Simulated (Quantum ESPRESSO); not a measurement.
# C (Diamond): converging a phonon run, part 2 of 4

Wanted: convergence of the phonon frequencies of C (Diamond).

Quantum ESPRESSO 7.5; DFT LDA, scalar-relativistic, plane waves, PseudoDojo norm-conserving pseudopotentials.

So far. Step 2 (A probe with smearing): A gap of 4.1 eV opens on this mesh, so the crystal is taken as an insulator; the start stands at -11 GPa. Step 4 (Ground state): The cell stands at -0.019 GPa, close enough for phonons. The relaxed cell has a = 3.537 Å (conventional setting).

### 5. Linear response at Γ

At q = 0 one unit cell holds all displacements; symmetry groups them into irreducible representations that are solved one by one. The response to a field gives ε∞ and the Born charges, which polar modes need.

ph.in reads:

```
phonons
 &inputph
    prefix='x',
    outdir='./tmp',
    fildyn='g.dyn',
    tr2_ph=1.0d-18,
    epsil=.true.,
 /
0.000000000000 0.000000000000 0.000000000000
```

Command:

```
$ OMP_NUM_THREADS=1 mpirun -n 4 ph.x -nk 4 -in ph.in > ph.out
```

Log:

```text
[banners, grids, parts of the stress and lines that vanish by symmetry left out]
[banner, memory and clock lines left out]
Program PHONON v.7.5

     ./tmp/x.save/

     IMPORTANT: XC functional enforced from input :
     Exchange-correlation= PW
                           (   1   4   0   0   0   0   0)
     Any further DFT definition will be discarded
     Please, verify this is what you really want

     G-vector sticks info

     Reading collected, re-writing distributed wavefunctions in ./tmp/

     Number and degeneracy of irreps per q-point
       N         xq(1)         xq(2)         xq(3)   N irreps
       1   0.000000000   0.000000000   0.000000000       2
        3   3

     Calculation of q =    0.0000000   0.0000000   0.0000000

     phonons

     bravais-lattice index     =            2
     lattice parameter (alat)  =       6.6849  a.u.
     unit-cell volume          =      74.6829 (a.u.)^3
     number of atoms/cell      =            2
     number of atomic types    =            1
     kinetic-energy cut-off    =      90.0000  Ry
     charge density cut-off    =     360.0000  Ry
     convergence threshold     =      1.0E-18
     beta                      =       0.7000
     number of iterations used =            4
     Exchange-correlation= PW
                           (   1   4   0   0   0   0   0)

     celldm(1)=    6.68488  celldm(2)=    0.00000  celldm(3)=    0.00000
     celldm(4)=    0.00000  celldm(5)=    0.00000  celldm(6)=    0.00000

     crystal axes: (cart. coord. in units of alat)
               a(1) = ( -0.5000  0.0000  0.5000 )
               a(2) = (  0.0000  0.5000  0.5000 )
               a(3) = ( -0.5000  0.5000  0.0000 )

     reciprocal axes: (cart. coord. in units 2 pi/alat)
               b(1) = ( -1.0000 -1.0000  1.0000 )
               b(2) = (  1.0000  1.0000  1.0000 )
               b(3) = ( -1.0000  1.0000 -1.0000 )

     Atoms inside the unit cell:

     Cartesian axes

     site n.  atom      mass           positions (alat units)
        1  C      12.0110   tau(    1) = (   -0.50000    0.50000    0.50000  )
        2  C      12.0110   tau(    2) = (   -0.25000    0.25000    0.25000  )

     Computing dynamical matrix for
                    q = (   0.0000000   0.0000000   0.0000000 )

     49 Sym.Ops. (with q -> -q+G )

     G cutoff =  407.5023  (   8609 G-vectors)     FFT grid: ( 32, 32, 32)
     number of k points=    72
                       cart. coord. in units 2pi/alat
        k(    1) = (   0.0000000   0.0000000   0.0000000), wk =   0.0011574
        k(    2) = (  -0.0833333   0.0833333  -0.0833333), wk =   0.0092593
        k(    3) = (  -0.1666667   0.1666667  -0.1666667), wk =   0.0092593
        [... further k-points left out ...]

     PseudoPot. # 1 for C  read from file:
     ./pseudo/C.upf
     Pseudo is Norm-conserving + core correction, Zval =  4.0
     Using radial grid of 1234 points,  4 beta functions with:
                l(1) =   0
                l(2) =   0
                l(3) =   1
                l(4) =   1

     Mode symmetry, O_h (m-3m)  point group:

     Electric field:
     Dielectric constant
     Born effective charges as d Force / d E

     Atomic displacements:
     There are    2 irreducible representations

     Representation     1      3 modes -  To be done

     Representation     2      3 modes -  To be done

     Alpha used in Ewald sum =   2.8000

     Electric Fields Calculation

      iter #   1   av.it.:   5.8
      thresh= 1.000E-02 alpha_mix =  0.700 |ddv_scf|^2 =  1.298E-08

      iter #   2   av.it.:  10.5
      thresh= 1.139E-05 alpha_mix =  0.700 |ddv_scf|^2 =  1.678E-10

      iter #   3   av.it.:  10.8
      thresh= 1.295E-06 alpha_mix =  0.700 |ddv_scf|^2 =  6.284E-12

      iter #   4   av.it.:  10.9
      thresh= 2.507E-07 alpha_mix =  0.700 |ddv_scf|^2 =  1.344E-14

      iter #   5   av.it.:  10.0
      thresh= 1.159E-08 alpha_mix =  0.700 |ddv_scf|^2 =  1.631E-18

      iter #   6   av.it.:  10.6
      thresh= 1.277E-10 alpha_mix =  0.700 |ddv_scf|^2 =  2.604E-20

     End of electric fields calculation

          Dielectric constant in cartesian axis

          (       5.706388184      -0.000000000      -0.000000000 )
          (      -0.000000000       5.706388184       0.000000000 )
          (       0.000000000       0.000000000       5.706388184 )

          Effective charges (d Force / dE) in cartesian axis without acoustic sum rule applied (asr)

           atom    1  C     Mean Z*:       -0.00019
      Ex  (       -0.00019       -0.00000       -0.00000 )
      Ey  (       -0.00000       -0.00019       -0.00000 )
      Ez  (       -0.00000       -0.00000       -0.00019 )
           atom    2  C     Mean Z*:       -0.00019
      Ex  (       -0.00019       -0.00000       -0.00000 )
      Ey  (       -0.00000       -0.00019        0.00000 )
      Ez  (        0.00000        0.00000       -0.00019 )

          Effective charges Sum: Mean:       -0.00038
             -0.00038       -0.00000       -0.00000
             -0.00000       -0.00038       -0.00000
             -0.00000        0.00000       -0.00038

          Effective charges (d Force / dE) in cartesian axis with asr applied:
           atom    1  C     Mean Z*:        0.00000
      E*x (        0.00000        0.00000       -0.00000 )
      E*y (        0.00000        0.00000       -0.00000 )
      E*z (       -0.00000       -0.00000        0.00000 )
           atom    2  C     Mean Z*:       -0.00000
      E*x (       -0.00000       -0.00000        0.00000 )
      E*y (       -0.00000       -0.00000        0.00000 )
      E*z (        0.00000        0.00000       -0.00000 )

     Representation #   1 modes #   1   2   3

     Self-consistent Calculation

      iter #   1   av.it.:   6.9
      thresh= 1.000E-02 alpha_mix =  0.700 |ddv_scf|^2 =  1.978E-07

      iter #   2   av.it.:  10.8
      thresh= 4.447E-05 alpha_mix =  0.700 |ddv_scf|^2 =  1.528E-09

      iter #   3   av.it.:  10.6
      thresh= 3.908E-06 alpha_mix =  0.700 |ddv_scf|^2 =  5.222E-11

      iter #   4   av.it.:  11.1
      thresh= 7.226E-07 alpha_mix =  0.700 |ddv_scf|^2 =  1.052E-13

      iter #   5   av.it.:  11.0
      thresh= 3.243E-08 alpha_mix =  0.700 |ddv_scf|^2 =  1.157E-16

      iter #   6   av.it.:  10.8
      thresh= 1.076E-09 alpha_mix =  0.700 |ddv_scf|^2 =  4.465E-18

      iter #   7   av.it.:  10.8
      thresh= 2.113E-10 alpha_mix =  0.700 |ddv_scf|^2 =  6.970E-21

     End of self-consistent calculation

     Convergence has been achieved

     Representation #   2 modes #   4   5   6

     Self-consistent Calculation

      iter #   1   av.it.:   7.2
      thresh= 1.000E-02 alpha_mix =  0.700 |ddv_scf|^2 =  1.276E-07

      iter #   2   av.it.:  11.0
      thresh= 3.572E-05 alpha_mix =  0.700 |ddv_scf|^2 =  1.115E-09

      iter #   3   av.it.:  11.2
      thresh= 3.339E-06 alpha_mix =  0.700 |ddv_scf|^2 =  6.017E-11

      iter #   4   av.it.:  11.3
      thresh= 7.757E-07 alpha_mix =  0.700 |ddv_scf|^2 =  1.248E-13

      iter #   5   av.it.:  11.1
      thresh= 3.532E-08 alpha_mix =  0.700 |ddv_scf|^2 =  2.799E-17

      iter #   6   av.it.:  10.3
      thresh= 5.291E-10 alpha_mix =  0.700 |ddv_scf|^2 =  1.994E-18

      iter #   7   av.it.:  11.0
      thresh= 1.412E-10 alpha_mix =  0.700 |ddv_scf|^2 =  2.447E-22

     End of self-consistent calculation

     Convergence has been achieved

     Number of q in the star =    1
     List of q in the star:
          1   0.000000000   0.000000000   0.000000000

          Dielectric constant in cartesian axis

          (       5.706388184      -0.000000000      -0.000000000 )
          (      -0.000000000       5.706388184       0.000000000 )
          (       0.000000000       0.000000000       5.706388184 )

          Effective charges (d Force / dE) in cartesian axis without acoustic sum rule applied (asr)

           atom    1  C     Mean Z*:       -0.00019
      Ex  (       -0.00019       -0.00000       -0.00000 )
      Ey  (       -0.00000       -0.00019       -0.00000 )
      Ez  (       -0.00000       -0.00000       -0.00019 )
           atom    2  C     Mean Z*:       -0.00019
      Ex  (       -0.00019       -0.00000       -0.00000 )
      Ey  (       -0.00000       -0.00019        0.00000 )
      Ez  (        0.00000        0.00000       -0.00019 )

          Effective charges Sum: Mean:       -0.00038
             -0.00038       -0.00000       -0.00000
             -0.00000       -0.00038       -0.00000
             -0.00000        0.00000       -0.00038

          Effective charges (d Force / dE) in cartesian axis with asr applied:
           atom    1  C     Mean Z*:        0.00000
      E*x (        0.00000        0.00000       -0.00000 )
      E*y (        0.00000        0.00000       -0.00000 )
      E*z (       -0.00000       -0.00000        0.00000 )
           atom    2  C     Mean Z*:       -0.00000
      E*x (       -0.00000       -0.00000        0.00000 )
      E*y (       -0.00000       -0.00000        0.00000 )
      E*z (        0.00000        0.00000       -0.00000 )

     Diagonalizing the dynamical matrix

     q = (    0.000000000   0.000000000   0.000000000 )

 **************************************************************************
     freq (    1) =      -0.042686 [THz] =      -1.423854 [cm-1]
     freq (    2) =      -0.042686 [THz] =      -1.423854 [cm-1]
     freq (    3) =      -0.042686 [THz] =      -1.423854 [cm-1]
     freq (    4) =      39.626078 [THz] =    1321.783680 [cm-1]
     freq (    5) =      39.626078 [THz] =    1321.783680 [cm-1]
     freq (    6) =      39.626078 [THz] =    1321.783680 [cm-1]
 **************************************************************************

     Mode symmetry, O_h (m-3m)  point group:

     freq (   1-   3) =         -1.4  [cm-1]   --> T_1u G_15  G_4- I
     freq (   4-   6) =       1321.8  [cm-1]   --> T_2g G_25' G_5+ R
```

The job ended after 24 s (4 MPI ranks of Arm Neoverse V1, shared host; 97 s of CPU time).

This step gave:

* miss of the charge sum rule: 3.80e-4 e
* largest acoustic frequency at the zone centre before the sum rule: -1.42 cm⁻¹
* highest optical zone-centre mode (no LO-TO term): 1322 cm⁻¹
* lowest optical zone-centre mode: 1322 cm⁻¹
* mean high-frequency dielectric constant: 5.706

Born charge (rows field, columns displacement), before the sum rule (e), principal values of the symmetric part by kind of site:

```
atom  atoms with these values      low   middle     high     mean
  C1                        2  -0.0002  -0.0002  -0.0002  -0.0002
```

In full for C1:

```
-0.0002  0.0000  0.0000
 0.0000 -0.0002  0.0000
 0.0000  0.0000 -0.0002
```

High-frequency dielectric tensor:

```
5.71 0.00 0.00
0.00 5.71 0.00
0.00 0.00 5.71
```

The acoustic modes at Γ come out as far as 1.4 cm⁻¹ from zero, where they should vanish, a small numerical error; the Born charges miss their sum rule by 3.8e-4 e, which is good.

### 6. Modes with the sum rule

A rigid shift of the crystal must cost nothing, but grids and finite bases break this; the acoustic sum rule is imposed before the matrix is diagonalised again.

dynmat.in reads:

```
 &input
    fildyn='g.dyn',
    asr='simple',
    fileig='dynmat.eig',
    lperm=.true.,
 /
```

Command:

```
$ dynmat.x -in dynmat.in > dynmat.out
```

Log:

```text
[banner, memory and clock lines left out]
Program DYNMAT v.7.5

     Reading Dynamical Matrix from file g.dyn
     ...Force constants read
     ...epsilon and Z* read
     A direction for q was not specified:TO-LO splitting will be absent

     Polarizability (A^3 units)
     multiply by 0.389287 for Clausius-Mossotti correction
         4.144788   -0.000000    0.000000
        -0.000000    4.144788    0.000000
        -0.000000    0.000000    4.144788

     IR activities are in (D/A)^2/amu units

# mode   [cm-1]    [THz]      IR
    1      0.00    0.0000    0.0000
    2      0.00    0.0000    0.0000
    3      0.00    0.0000    0.0000
    4   1321.78   39.6261    0.0000
    5   1321.78   39.6261    0.0000
    6   1321.78   39.6261    0.0000

Electronic dielectric permittivity tensor (relative, adimensional)
         5.706388   -0.000000    0.000000
        -0.000000    5.706388    0.000000
        -0.000000    0.000000    5.706388

 ... with zone-center polar mode contributions
         5.706388    0.000000    0.000000
         0.000000    5.706388    0.000000
         0.000000    0.000000    5.706388
```

It took 0.45 s on 1 thread.

Unit eigenvectors of the mass-weighted matrix after the sum rule; no LO-TO term. Modes at Γ:

```
mode  frequency (cm⁻¹)  symmetry
   1               0.0  acoustic
   2               0.0  acoustic
   3               0.0  acoustic
   4            1321.8       T2g
   5            1321.8       T2g
   6            1321.8       T2g
```

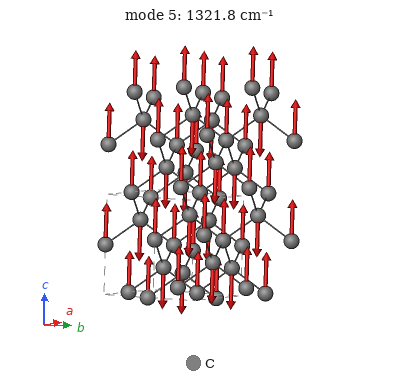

Displacement patterns of mode 5 at Γ; arrows are exaggerated. 2×1×2 conventional cells are drawn. Some periodic images of atoms are drawn too.

The rule moves no optical mode by more than 0.1 cm⁻¹.

### 7. Self-consistent run for the response, k mesh 4×4×4

The response is a sum over the zone, so the k mesh is scanned at a fixed cell.

scf.in reads:

```
 &control
    calculation='scf',
    prefix='x',
    outdir='./tmp',
    pseudo_dir='./pseudo',
    tprnfor=.true.,
    tstress=.true.,
 /
 &system
    ibrav=2,
    celldm(1)=6.68488073,
    nat=2,
    ntyp=1,
    ecutwfc=90.0,
    occupations='fixed',
    nbnd=6,
 /
 &electrons
    conv_thr=1.0d-12,
    mixing_beta=0.7,
    electron_maxstep=100,
 /
ATOMIC_SPECIES
 C      12.0110  C.upf
ATOMIC_POSITIONS crystal
 C      0.500000000   0.500000000   0.500000000
 C      0.250000000   0.250000000   0.250000000
K_POINTS automatic
 4 4 4 0 0 0
```

Command:

```
$ OMP_NUM_THREADS=1 mpirun -n 4 pw.x -nk 4 -in scf.in > scf.out
```

Log:

```text
[banners, grids, parts of the stress and lines that vanish by symmetry left out]
[banner, memory and clock lines left out]
Program PWSCF v.7.5

[...]
kinetic-energy cutoff     =      90.0000  Ry
     charge density cutoff     =     360.0000  Ry
     scf convergence threshold =      1.0E-12
[...]
Exchange-correlation= SLA  PW   NOGX NOGC
                           (   1   4   0   0   0   0   0)
[...]
48 Sym. Ops., with inversion, found (24 have fractional translation)
[...]
number of k points=     8
[...]
End of self-consistent calculation
[...]
highest occupied, lowest unoccupied level (ev):    13.6105   18.1066
!    total energy              =     -24.11963471 Ry
[...]
convergence has been achieved in  10 iterations
[...]
atom    1 type  1   force =    -0.00000000   -0.00000000   -0.00000000
     atom    2 type  1   force =     0.00000000    0.00000000    0.00000000
     Total force =     0.000000     Total SCF correction =     0.000000
[...]
total   stress  (Ry/bohr**3)                   (kbar)     P=       10.75
[...]
XML data file, charge density, pseudopotentials, collected wavefunctions
```

The job ended after 0.95 s (4 MPI ranks; 3.5 s of CPU time).

### 8. Zone-centre response, k mesh 4×4×4

It starts from a fresh copy of the ground state of step 7.

ph.in, as its differences from that of step 5:

```diff
@@ -4,3 +4,3 @@
     outdir='./tmp',
-    fildyn='g.dyn',
+    fildyn='s.dyn',
     tr2_ph=1.0d-18,
```

Command:

```
$ OMP_NUM_THREADS=1 mpirun -n 4 ph.x -nk 4 -in ph.in > ph.out
```

Log:

```text
[banners, grids, parts of the stress and lines that vanish by symmetry left out]
[banner, memory and clock lines left out]
Program PHONON v.7.5

[...]
Exchange-correlation= PW
                           (   1   4   0   0   0   0   0)
[...]
kinetic-energy cut-off    =      90.0000  Ry
     charge density cut-off    =     360.0000  Ry
     convergence threshold     =      1.0E-18
[...]
Exchange-correlation= PW
                           (   1   4   0   0   0   0   0)
[...]
q = (   0.0000000   0.0000000   0.0000000 )
     49 Sym.Ops. (with q -> -q+G )
     G cutoff =  407.5023  (   8609 G-vectors)     FFT grid: ( 32, 32, 32)
     number of k points=     8
[...]
Mode symmetry, O_h (m-3m)  point group:
[...]
Dielectric constant
[...]
End of electric fields calculation
          Dielectric constant in cartesian axis
          (       7.215492329      -0.000000000       0.000000000 )
[...]
Ey  (       -0.00000       -0.34660       -0.00000 )
      Ez  (       -0.00000       -0.00000       -0.34660 )
           atom    2  C     Mean Z*:       -0.34660
      Ex  (       -0.34660       -0.00000       -0.00000 )
      Ey  (       -0.00000       -0.34660       -0.00000 )
      Ez  (       -0.00000       -0.00000       -0.34660 )
          Effective charges Sum: Mean:       -0.69319
[...]
Effective charges (d Force / dE) in cartesian axis with asr applied:
           atom    1  C     Mean Z*:        0.00000
[...]
atom    2  C     Mean Z*:       -0.00000
[...]
q = (    0.000000000   0.000000000   0.000000000 )
[...]
freq (    1) =       0.028066 [THz] =       0.936191 [cm-1]
     freq (    2) =       0.028066 [THz] =       0.936191 [cm-1]
     freq (    3) =       0.028066 [THz] =       0.936191 [cm-1]
     freq (    4) =      40.476748 [THz] =    1350.158986 [cm-1]
     freq (    5) =      40.476748 [THz] =    1350.158986 [cm-1]
     freq (    6) =      40.476748 [THz] =    1350.158986 [cm-1]
[...]
Mode symmetry, O_h (m-3m)  point group:
     freq (   1-   3) =          0.9  [cm-1]   --> T_1u G_15  G_4- I
     freq (   4-   6) =       1350.2  [cm-1]   --> T_2g G_25' G_5+ R
```

Elapsed: 4.6 s, on 4 MPI ranks.

### 9. Ground state, k mesh 6×6×6

scf.in, as its differences from that of step 7:

```diff
@@ -28,2 +28,2 @@
 K_POINTS automatic
- 4 4 4 0 0 0
+ 6 6 6 0 0 0
```

Command:

```
$ OMP_NUM_THREADS=1 mpirun -n 4 pw.x -nk 4 -in scf.in > scf.out
```

Log:

```text
[banners, grids, parts of the stress and lines that vanish by symmetry left out]
[banner, memory and clock lines left out]
Program PWSCF v.7.5

[...]
kinetic-energy cutoff     =      90.0000  Ry
     charge density cutoff     =     360.0000  Ry
     scf convergence threshold =      1.0E-12
[...]
Exchange-correlation= SLA  PW   NOGX NOGC
                           (   1   4   0   0   0   0   0)
[...]
48 Sym. Ops., with inversion, found (24 have fractional translation)
[...]
number of k points=    16
[...]
End of self-consistent calculation
[...]
highest occupied, lowest unoccupied level (ev):    13.5817   17.8049
!    total energy              =     -24.12864950 Ry
[...]
convergence has been achieved in  10 iterations
[...]
atom    1 type  1   force =    -0.00000000   -0.00000000    0.00000000
     atom    2 type  1   force =     0.00000000    0.00000000   -0.00000000
     Total force =     0.000000     Total SCF correction =     0.000000
[...]
total   stress  (Ry/bohr**3)                   (kbar)     P=        0.50
[...]
XML data file, charge density, pseudopotentials, collected wavefunctions
```

Elapsed: 1.1 s, on 4 MPI ranks; 4.3 s of CPU time.

### 10. Linear response at Γ, k mesh 6×6×6

It starts from a fresh copy of the ground state of step 9.

ph.in is that of step 8.

Command:

```
$ OMP_NUM_THREADS=1 mpirun -n 4 ph.x -nk 4 -in ph.in > ph.out
```

Log:

```text
[banners, grids, parts of the stress and lines that vanish by symmetry left out]
[banner, memory and clock lines left out]
Program PHONON v.7.5

[...]
Exchange-correlation= PW
                           (   1   4   0   0   0   0   0)
[...]
kinetic-energy cut-off    =      90.0000  Ry
     charge density cut-off    =     360.0000  Ry
     convergence threshold     =      1.0E-18
[...]
Exchange-correlation= PW
                           (   1   4   0   0   0   0   0)
[...]
q = (   0.0000000   0.0000000   0.0000000 )
     49 Sym.Ops. (with q -> -q+G )
     G cutoff =  407.5023  (   8609 G-vectors)     FFT grid: ( 32, 32, 32)
     number of k points=    16
[...]
Mode symmetry, O_h (m-3m)  point group:
[...]
Dielectric constant
[...]
End of electric fields calculation
          Dielectric constant in cartesian axis
          (       5.991152058      -0.000000000       0.000000000 )
[...]
Ey  (        0.00000       -0.05303       -0.00000 )
      Ez  (       -0.00000       -0.00000       -0.05303 )
           atom    2  C     Mean Z*:       -0.05303
      Ex  (       -0.05303        0.00000        0.00000 )
      Ey  (        0.00000       -0.05303        0.00000 )
      Ez  (        0.00000        0.00000       -0.05303 )
          Effective charges Sum: Mean:       -0.10606
[...]
Effective charges (d Force / dE) in cartesian axis with asr applied:
           atom    1  C     Mean Z*:       -0.00000
[...]
atom    2  C     Mean Z*:        0.00000
[...]
q = (    0.000000000   0.000000000   0.000000000 )
[...]
freq (    1) =      -0.036200 [THz] =      -1.207495 [cm-1]
     freq (    2) =      -0.036200 [THz] =      -1.207495 [cm-1]
     freq (    3) =      -0.036200 [THz] =      -1.207495 [cm-1]
     freq (    4) =      39.712053 [THz] =    1324.651518 [cm-1]
     freq (    5) =      39.712053 [THz] =    1324.651518 [cm-1]
     freq (    6) =      39.712053 [THz] =    1324.651518 [cm-1]
[...]
Mode symmetry, O_h (m-3m)  point group:
     freq (   1-   3) =         -1.2  [cm-1]   --> T_1u G_15  G_4- I
     freq (   4-   6) =       1324.7  [cm-1]   --> T_2g G_25' G_5+ R
```

Wall time 7.2 s (4 MPI ranks).

(Continued in part 3 of 4.)

[Host names and launcher messages were left out of these logs when they were recorded.]

[Logs are printed without paths, hosts, clocks, repeated set-up lines and the standing remarks that a program may print on its own settings, such as how far it seeks lower states.]

[Hosts, paths, dates, database ids (printed as entryN), source tags and the programs' standing remarks are cut or masked in the printed files.]
